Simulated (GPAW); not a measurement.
# Bands by layer and vacuum level of the (111) face of bcc Li (18-atom slab), part 4 of 4

Wanted: the bands by layer, the work function or ionisation potential, and valence spectra of the (111) face of bcc Li (18-atom slab).

GPAW 26.7.0; DFT, PBEsol, PAW datasets of GPAW, plane waves, scalar-relativistic.

So far, work function, upper face (eV): step 3 (relaxation) 2.88.

**4. Bands by layer (continued)**

Peaks of A(k,E) at the labelled points: for each region the eleven nearest the zero at most, each over 6 % of that point's highest, and the highest may be left out; weight and spread sum the levels within three half widths or 0.3 eV, so near peaks share levels. Peaks of the spectral function, the first 40 of 95 rows:

| point | weight on | E (eV) | A (1/eV) | weight near the peak | rms spread of levels (eV) |
| --- | --- | --- | --- | --- | --- |
| K | total | -1.38 | 20.32 | 6 | 0.103 |
| K | total | -1.18 | 20.52 | 6 | 0.103 |
| K | total | -0.82 | 19.17 | 3 | 0.009 |
| K | total | -0.32 | 17.69 | 3 | 0.017 |
| K | total | 0.3 | 16.31 | 3 | 0.025 |
| K | total | 0.84 | 13.04 | 2 | 0 |
| K | total | 1.18 | 7.286 | 2 | 0.076 |
| K | total | 1.34 | 7.206 | 2 | 0.076 |
| K | total | 2.42 | 12.81 | 2 | 0 |
| K | total | 3.52 | 12.71 | 2 | 0 |
| K | top | -1.38 | 1.326 | 0.651 | 0.091 |
| K | top | -1.18 | 3.179 | 0.651 | 0.091 |
| K | top | -0.82 | 4.108 | 0.649 | 0.009 |
| K | top | -0.32 | 3.66 | 0.618 | 0.016 |
| K | top | 0.3 | 2.761 | 0.494 | 0.024 |
| K | top | 0.84 | 2.333 | 0.353 | 0 |
| K | top | 1.18 | 2.42 | 0.645 | 0.076 |
| K | top | 1.34 | 2.165 | 0.645 | 0.076 |
| K | top | 2.42 | 5.674 | 0.89 | 0 |
| K | top | 3.52 | 2.677 | 0.422 | 0 |
| K | middle | -1.38 | 8.329 | 1.556 | 0.077 |
| K | middle | -1.18 | 2.292 | 1.556 | 0.077 |
| K | middle | -0.82 | 6.288 | 1 | 0.009 |
| K | middle | -0.32 | 4.159 | 0.69 | 0.016 |
| K | middle | 0.3 | 4.351 | 0.836 | 0.026 |
| K | middle | 0.84 | 3.614 | 0.561 | 0 |
| K | middle | 1.18 | 0.527 | 0.151 | 0.074 |
| K | middle | 1.34 | 0.694 | 0.151 | 0.074 |
| K | middle | 3.52 | 3.112 | 0.487 | 0 |
| Γ | total | -2.36 | 6.506 | 1 | 0 |
| Γ | total | -1.72 | 6.456 | 1 | 0 |
| Γ | total | -1.04 | 6.448 | 1 | 0 |
| Γ | total | -0.32 | 6.392 | 1 | 0 |
| Γ | total | 0.56 | 6.476 | 1 | 0 |
| Γ | total | 1.3 | 6.556 | 1 | 0 |
| Γ | total | 2.1 | 8.233 | 5 | 0.093 |
| Γ | total | 2.3 | 18.81 | 7 | 0.127 |
| Γ | total | 2.34 | 19.25 | 10 | 0.164 |
| Γ | total | 2.5 | 18.37 | 9 | 0.131 |
| Γ | total | 2.6 | 21.81 | 7 | 0.105 |

The planar mean, electrostatic potential oscillates, so the rows of the table below give means over windows of 2 Å about each position, cut where the curve ends. Its maxima inside the range that stand out by 2 % of the span (Å: eV): 7.1: 0.0868, 9.1: 0.133, 10.0: 0.391, 12.1: 0.0572, 13.0: 0.00802, 14.1: -0.0363, 15.1: -0.0270, 16.1: -0.0363, 17.2: 0.00805, 18.1: 0.0575, 20.2: 0.391, 21.2: 0.133, 23.1: 0.0869. Its minima: 6.7: -0.184, 8.1: -1.13, 9.4: -0.0658, 11.4: -0.592, 12.6: -0.285, 13.6: -0.360, 14.6: -0.364, 15.6: -0.364, 16.6: -0.360, 17.7: -0.285, 18.8: -0.592, 20.8: -0.0659, 22.1: -1.13, 23.5: -0.184.

From the Fermi level. Planar mean, electrostatic potential against z; means over each step:

| z (Å) | planar mean, electrostatic potential (eV) |
| --- | --- |
| 0 | 2.90 |
| 2 | 2.90 |
| 4 | 2.82 |
| 6 | 1.16 |
| 8 | -0.556 |
| 10 | -0.0149 |
| 12 | -0.264 |
| 14 | -0.192 |
| 16 | -0.196 |
| 18 | -0.209 |
| 20 | -0.0827 |
| 22 | -0.552 |
| 24 | 0.892 |
| 26 | 2.78 |
| 28 | 2.90 |
| 30 | 2.90 |

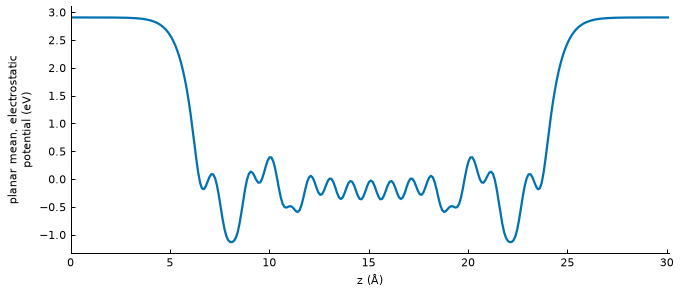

Planar mean, electrostatic potential, plotted against z.

The DOS has structure finer than the step of the table below, so its rows give means over 0.5 eV, whole bins alone (the curve runs from -4.75 to 3.25 eV). Peaks (eV: height): 0.35: 11.3, 0.75: 11.4, 1.35: 8.90, 2.45: 9.53.

The DOS by E, zero at the Fermi level; means over each step:

| E (eV) | DOS (states/eV/cell) |
| --- | --- |
| -4.0 | 1.0e-4 |
| -3.5 | 0.477 |
| -3.0 | 2.47 |
| -2.5 | 3.80 |
| -2.0 | 4.76 |
| -1.5 | 5.77 |
| -1.0 | 6.66 |
| -0.5 | 7.46 |
| 0.0 | 9.14 |
| 0.5 | 10.5 |
| 1.0 | 8.53 |
| 1.5 | 7.52 |
| 2.0 | 5.83 |
| 2.5 | 7.61 |
| 3.0 | 5.66 |

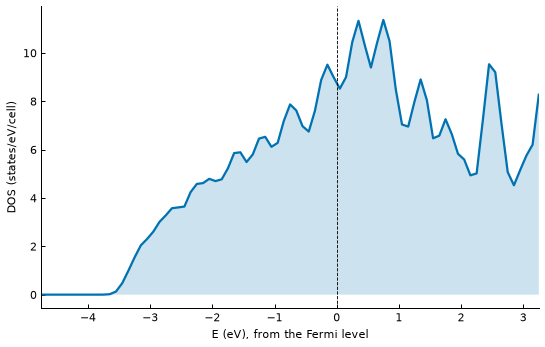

DOS, plotted against E.

Electrostatic potential energy averaged over the atom's compensation charge by atom:

| atom | electrostatic potential energy averaged over the atom's compensation charge (eV) |
| --- | --- |
| Li1 | -24.1 |
| Li2 | -23.3 |
| Li3 | -23.1 |
| Li4 | -22.9 |
| Li5 | -23.0 |
| Li6 | -23.0 |
| Li7 | -23.0 |
| Li8 | -23.0 |
| Li9 | -23.0 |
| Li10 | -23.0 |
| Li11 | -23.0 |
| Li12 | -23.0 |
| Li13 | -23.0 |
| Li14 | -23.0 |
| Li15 | -22.9 |
| Li16 | -23.1 |
| Li17 | -23.3 |
| Li18 | -24.1 |

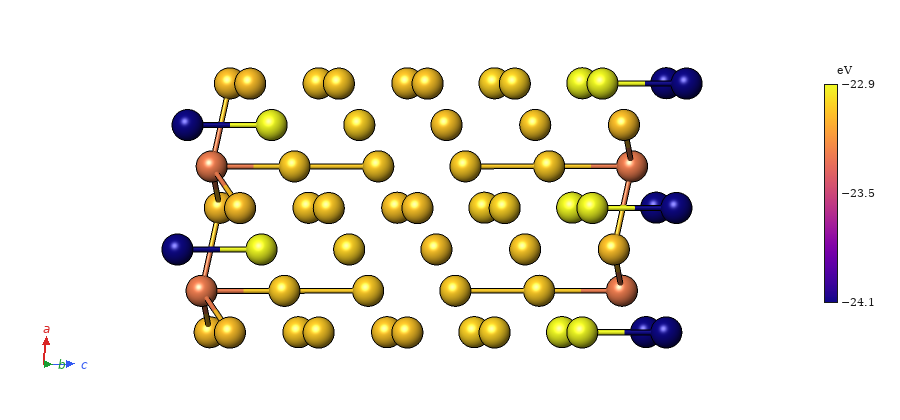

Atoms coloured by electrostatic potential energy averaged over the atom's compensation charge. Bonds to atoms that aren't drawn are left out. 2×1×1 cells are drawn. Some periodic images of atoms are drawn too.

States with weight above 0.08 nearest the zero at K of the zone, within the window kept, -3.4 to 3.7 eV (levels that the program groups as degenerate share a row):

| E (eV) | weight, total | weight, top | weight, middle |
| --- | --- | --- | --- |
| -1.18 | 2.00 | 0.33 | 0.19 |
| -1.17 | 1.00 | 0.15 | 0.07 |
| -0.82 | 2.00 | 0.45 | 0.67 |
| -0.80 | 1.00 | 0.20 | 0.34 |
| -0.32 | 2.00 | 0.43 | 0.50 |
| -0.29 | 1.00 | 0.19 | 0.19 |
| 0.29 | 2.00 | 0.35 | 0.50 |
| 0.35 | 1.00 | 0.14 | 0.34 |
| 0.84 | 2.00 | 0.35 | 0.56 |
| 1.19 | 1.00 | 0.34 | 0.06 |

States with weight above 0.08 nearest the zero at Γ of the zone, within the window kept, -3.4 to 3.7 eV (levels that the program groups as degenerate share a row):

| E (eV) | weight, total | weight, top | weight, middle |
| --- | --- | --- | --- |
| -2.36 | 1.00 | 0.22 | 0.21 |
| -1.72 | 1.00 | 0.21 | 0.20 |
| -1.04 | 1.00 | 0.21 | 0.22 |
| -0.31 | 1.00 | 0.22 | 0.16 |
| 0.56 | 1.00 | 0.27 | 0.21 |
| 1.30 | 1.00 | 0.29 | 0.13 |
| 2.10 | 1.00 | 0.25 | 0.17 |
| 2.28 | 2.00 | 0.13 | 0.76 |
| 2.36 | 2.00 | 0.11 | 0.81 |
| 2.50 | 2.00 | 0.33 | 0.14 |

States with weight above 0.08 nearest the zero at M of the zone, within the window kept, -3.4 to 3.7 eV (levels that the program groups as degenerate share a row):

| E (eV) | weight, total | weight, top | weight, middle |
| --- | --- | --- | --- |
| -1.31 | 1.00 | 0.21 | 0.33 |
| -0.82 | 1.00 | 0.23 | 0.28 |
| -0.81 | 1.00 | 0.20 | 0.21 |
| -0.20 | 2.00 | 0.35 | 0.51 |
| 0.31 | 1.00 | 0.20 | 0.26 |
| 0.33 | 1.00 | 0.06 | 0.43 |
| 0.56 | 1.00 | 0.17 | 0.07 |
| 0.56 | 1.00 | 0.26 | 0.17 |
| 1.00 | 1.00 | 0.24 | 0.34 |
| 1.17 | 1.00 | 0.23 | 0.19 |

The largest force component on a free atom is 0.039 eV/Å, a little over the usual target of 0.03 eV/Å.

**5. Outcome**

```
work function          : 2.90 eV
states held at the top : 2.42 eV at K (44 % on each face)
```

**Reading.** The Fermi level of the (111) face of bcc Li (18-atom slab) lies 2.90 eV below the vacuum. 1 level of weight over 0.3 between −3.0 and 3.0 eV at the labelled points keeps to the outer layers (over 36 % in the top region, under 6 % in the middle), as surface states do; it lies at 2.42 eV (K), an empty state that only inverse or two-photon photoemission would see.

Wall times of the underlying runs (GPAW, PBEsol, Li, cutoff 500 eV), all on 4 MPI ranks of Arm Neoverse V1, shared host:

| run | atoms | k-mesh | dense mesh | wall time |
| --- | --- | --- | --- | --- |
| SCF and bands | 1 | 16×16×16 | 18×18×18 | 8.3 s |
| relaxation | 18 | 6×6×1 | – | 11 min |
| SCF and bands | 18 | 12×12×1 | – | 11 min |

[Logs are printed without paths, hosts, clocks, repeated set-up lines and the standing remarks that a program may print on its own settings, such as how far it seeks lower states.]

[Hosts, paths, dates, database ids (printed as entryN), source tags and the programs' standing remarks are cut or masked in the printed files.]

[Maps of the electrostatic potential energy from the unnamed code leave out the sawtooth potential of an applied field or a dipole correction, so their vacuum need not be flat; work functions include it.]
